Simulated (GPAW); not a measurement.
# Bands of NaI along high-symmetry lines

NaI, cubic, space group Fm3̄m (No. 225); a = 6.473 Å. The plot shows bands taken from an LDA calculation by GPAW (a plane-wave cutoff of 450 eV). Dots are the computed points. Zero is the top of the valence band.

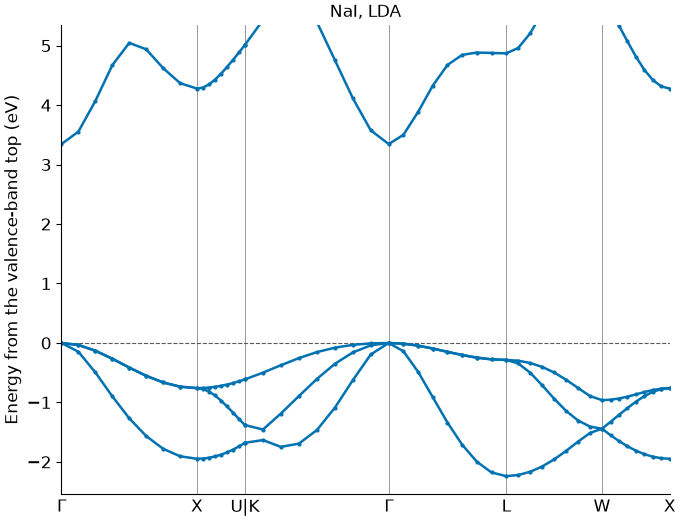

Both band edges lie at Γ on this path. The gap is 3.34 eV and direct on this path, to within 0.01 eV. The top valence bands (3 of them) reach down to −2.2 eV. LDA as a rule gives too small a gap, so the measured one is probably larger. Spin–orbit coupling is left out; with I in the crystal it would split and shift some of these bands, gaps included.

| point | highest filled (eV) | lowest empty (eV) | difference (eV) |
| --- | --- | --- | --- |
| Γ | 0.00 | 3.34 | 3.34 |
| X | −0.76 | 4.28 | 5.04 |
| U | −0.61 | 5.01 | 5.63 |
| K | −0.61 | 5.01 | 5.63 |
| L | −0.29 | 4.87 | 5.16 |
| W | −0.96 | 5.64 | 6.60 |

Some of these levels lie outside the frame of the plot.

Wall times in the study that this comes from, which may hold more runs than are used here (GPAW, LDA, NaI, 2 atoms, cutoff 450 eV), all on 4 MPI ranks of Arm Neoverse V2, shared host:

| run | k-mesh | wall time |
| --- | --- | --- |
| SCF | 6×6×6 | 3.7 s |
| bands | – | 5.8 s |

Each time is that of one step. Some steps read the files of earlier runs, which need not all be listed here.
